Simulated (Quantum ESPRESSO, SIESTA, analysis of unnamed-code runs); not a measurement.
# Al_i (4-fold void) in AlAs (F-43m): levels and formation energies (SIESTA)

Question: at which Fermi levels does Al_i (4-fold void) in AlAs (F-43m) change its charge? Model: a cell of 54 host atoms with 1 Al put in.

Program: SIESTA 5.4.2. Level of theory: SIESTA numerical-orbital DFT, PBEsol, DZP basis, PseudoDojo 0.4.1 potentials converted to PSML; charged supercells in a uniform background, point-charge correction with alignment at far sites. Results are calculated unless marked as measured.

### Step 1. The structure

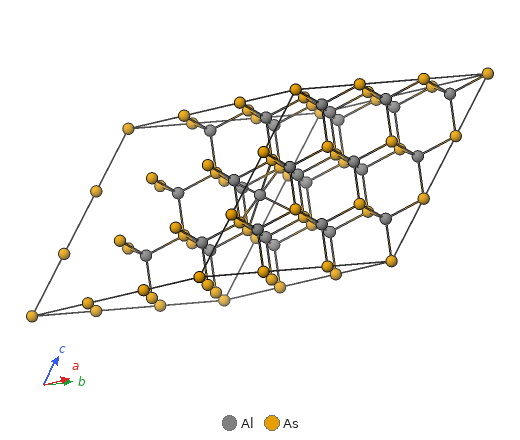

Start, viewed from a free direction; aluminium grey, arsenic orange. Bonds to atoms that aren't drawn are left out. Some periodic images of atoms are drawn too.

The cell holds 55 atoms: 28 Al and 27 As. Cell: a = 12.091 Å, b = 12.091 Å, c = 12.091 Å, α = 59.9°, β = 59.9°, γ = 59.9°. It derives from AlAs (space group F-43m). Nearest the centre at fractional (0.917, 0.250, 0.250): Al55 at 0.00 Å, Al3 at 2.47 Å, Al7 at 2.47 Å, Al45 at 2.47 Å, Al9 at 2.47 Å, As8 at 2.85 Å, As4 at 2.85 Å, As46 at 2.85 Å.

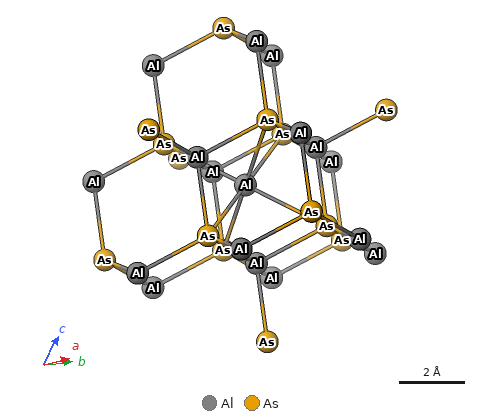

The atoms within 5 Å of the centre.

Coordinates:

```xyz
55
Lattice="0.0079 8.5500 8.5500 8.5500 0.0079 8.5500 8.5500 8.5500 0.0079" Properties=species:S:1:pos:R:3 pbc="T T T"
Al    0.0004    0.0004    0.0004
As    1.4252    1.4252    1.4252
Al    2.8504    2.8504    0.0030
As    4.2752    4.2752    1.4278
Al    5.7004    5.7004    0.0056
As    7.1252    7.1252    1.4305
Al    2.8504    0.0030    2.8504
As    4.2752    1.4278    4.2752
Al    5.7004    2.8530    2.8530
As    7.1252    4.2778    4.2778
Al    8.5503    5.7030    2.8556
As    9.9752    7.1278    4.2805
Al    5.7004    0.0056    5.7004
As    7.1252    1.4305    7.1252
Al    8.5503    2.8556    5.7030
As    9.9752    4.2805    7.1278
Al   11.4003    5.7056    5.7056
As   12.8252    7.1304    7.1304
Al    0.0030    2.8504    2.8504
As    1.4278    4.2752    4.2752
Al    2.8530    5.7004    2.8530
As    4.2778    7.1252    4.2778
Al    5.7030    8.5503    2.8556
As    7.1278    9.9752    4.2805
Al    2.8530    2.8530    5.7004
As    4.2778    4.2778    7.1252
Al    5.7030    5.7030    5.7030
As    7.1278    7.1278    7.1278
Al    8.5530    8.5530    5.7056
As    9.9778    9.9778    7.1304
Al    5.7030    2.8556    8.5503
As    7.1278    4.2805    9.9752
Al    8.5530    5.7056    8.5530
As    9.9778    7.1304    9.9778
Al   11.4029    8.5556    8.5556
As   12.8278    9.9804    9.9804
Al    0.0056    5.7004    5.7004
As    1.4305    7.1252    7.1252
Al    2.8556    8.5503    5.7030
As    4.2805    9.9752    7.1278
Al    5.7056   11.4003    5.7056
As    7.1304   12.8252    7.1304
Al    2.8556    5.7030    8.5503
As    4.2805    7.1278    9.9752
Al    5.7056    8.5530    8.5530
As    7.1304    9.9778    9.9778
Al    8.5556   11.4029    8.5556
As    9.9804   12.8278    9.9804
Al    5.7056    5.7056   11.4003
As    7.1304    7.1304   12.8252
Al    8.5556    8.5556   11.4029
As    9.9804    9.9804   12.8278
Al   11.4056   11.4056   11.4056
As   12.8304   12.8304   12.8304
Al    4.2822    9.9769    9.9769
```

Screening for the image-charge correction: ε∞ = 10.53, ε0 = 12.59, from a response run on this crystal (DFPT, PBEsol, Quantum ESPRESSO) at that run's own cell.

The cell's shortest repeat is 12.1 Å.

The primitive cell was relaxed at this level beforehand, to 46.23 Å³.

The defect-free supercell was relaxed beforehand, from displaced atoms: they ended at most 0.01 Å from the sites they started about, so the symmetric structure holds.

### Step 2. Band edges

Levels are counted from the valence top, which comes from the unit cell, dense mesh; the energy of the host comes from the defect-free supercell at the defects' own k-points, so that the host's part of the sampling error cancels.

Contents of host.fdf:

```
SystemName                      AlAs
SystemLabel                     host
NumberOfSpecies                 2
NumberOfAtoms                   2
%block ChemicalSpeciesLabel
  1   13 Al
  2   33 As
%endblock ChemicalSpeciesLabel
LatticeConstant                 1.0 Ang
%block LatticeVectors
     0.002620000     2.849984000     2.849984000
     2.849984000     0.002620000     2.849984000
     2.849984000     2.849984000     0.002620000
%endblock LatticeVectors
AtomicCoordinatesFormat         Fractional
%block AtomicCoordinatesAndAtomicSpecies
     0.000068741     0.000068741     0.000068741  1
     0.249926875     0.249926875     0.249926875  2
%endblock AtomicCoordinatesAndAtomicSpecies
%block kgrid.MonkhorstPack
   10   0   0  0.00
    0  10   0  0.00
    0   0  10  0.00
%endblock kgrid.MonkhorstPack
XC.Functional                   GGA
XC.Authors                      PBEsol
PAO.BasisSize                   DZP
PAO.EnergyShift                 0.005 Ry
Mesh.Cutoff                     300 Ry
OccupationFunction              FD
ElectronicTemperature           0.01 eV
MaxSCFIterations                150
SCF.MustConverge                true
SCF.Mixer.Method                Pulay
SCF.Mixer.Weight                0.2
SCF.Mixer.History               10
SCF.DM.Tolerance                1.0e-4
SCF.H.Tolerance                 1.0e-3 eV
WriteForces                     true
Charge.Mulliken                 end
```

On the command line:

```bash
> OMP_NUM_THREADS=1 siesta host.fdf > host.out
```

The program printed:

```text
Version         : 5.4.2

                           ***********************
                           *  WELCOME TO SIESTA  *
                           ***********************

[...]
reinit: Reading from file host.fdf

reinit: -----------------------------------------------------------------------
reinit: System Name: AlAs
reinit: -----------------------------------------------------------------------
reinit: System Label: host
reinit: -----------------------------------------------------------------------

initatom: Reading input for the pseudopotentials and atomic orbitals ----------
Species number:   1 Atomic number:   13 Label: Al
Species number:   2 Atomic number:   33 Label: As

[... pseudopotential checks and orbital generation ...]

prinput: Basis input

PAO.BasisType split

%block ChemicalSpeciesLabel
    1   13 Al                      # Species index, atomic number, species label
    2   33 As                      # Species index, atomic number, species label
%endblock ChemicalSpeciesLabel

%block PAO.Basis                 # Define Basis set
# WARNING: This information might be incomplete!
[...]
(Free)E + p*V (eV/cell)    -2945.8793
Target enthalpy (eV/cell)    -2945.8670
[...]
siesta: Final energy (eV):
siesta:  Band Struct. =    -477.781106
siesta:       Kinetic =    2094.732736
siesta:       Hartree =    1025.460157
siesta:         Exch. =    -629.533925
siesta:         Corr. =     -39.760155
siesta:   Exch.-corr. =    -669.294080
siesta:  Ion-electron =   -4159.135716
siesta:       Ion-ion =   -1237.630123
siesta:         Total =   -2945.867026
siesta:         Fermi =      -4.866381
[...]
siesta: Stress tensor (static) (eV/Ang**3):
siesta:     0.000267   -0.000277   -0.000277
siesta:    -0.000277    0.000267   -0.000277
siesta:    -0.000277   -0.000277    0.000267
[...]
siesta: Cell volume =         46.233628 Ang**3
[...]
siesta: Pressure (static):
siesta:                Solid            Molecule  Units
siesta:          -0.00000290         -0.00000292  Ry/Bohr**3
siesta:          -0.00026654         -0.00026794  eV/Ang**3
siesta:          -0.42704384         -0.42928928  kBar
[...]
mulliken: Qtot =       18.000

Mulliken Atomic Populations:
Atom #   charge [q] valence [e]  Species
     1    -0.460704    3.460704  Al
     2     0.460704   14.539296  As
 Total    -0.000000

Job completed
```

Elapsed: 26 s, on 1 MPI rank of Intel Xeon Platinum 8259CL at 2.50GHz (Skylake/Cascade Lake), shared host; peak memory 0.21 GiB.

The gap at this level is 1.52 eV.

Test of the sampling: at one point at (¼, ¼, ¼) the host's energy lies 98 meV an atom above its value on the primitive cell's dense mesh, too far, so all defect runs take a 2×2×2 mesh.

(Part 1 of 3 ends here.)

[Logs are printed without paths, hosts, clocks, repeated set-up lines and the standing remarks that a program may print on its own settings, such as how far it seeks lower states.]

[Hosts, paths, dates, database ids (printed as entryN), source tags and the programs' standing remarks are cut or masked in the printed files.]

[For some hosts the program warned that the k-mesh of the response run may be too coarse for force constants and the static dielectric constant; such warnings are not shown here.]

[Charge tables in the logs are Mulliken or Hirshfeld populations, whose sizes and signs can differ; where basis functions stand at a vacancy, SIESTA counts their charge against the missing atom's valence.]

[In relaxation paths of CP2K, step 0 can be the structure after the first move, since the trajectory file begins there, and the last row can be the final structure solved once more.]

[This study's Quantum ESPRESSO runs used version 7.5.]
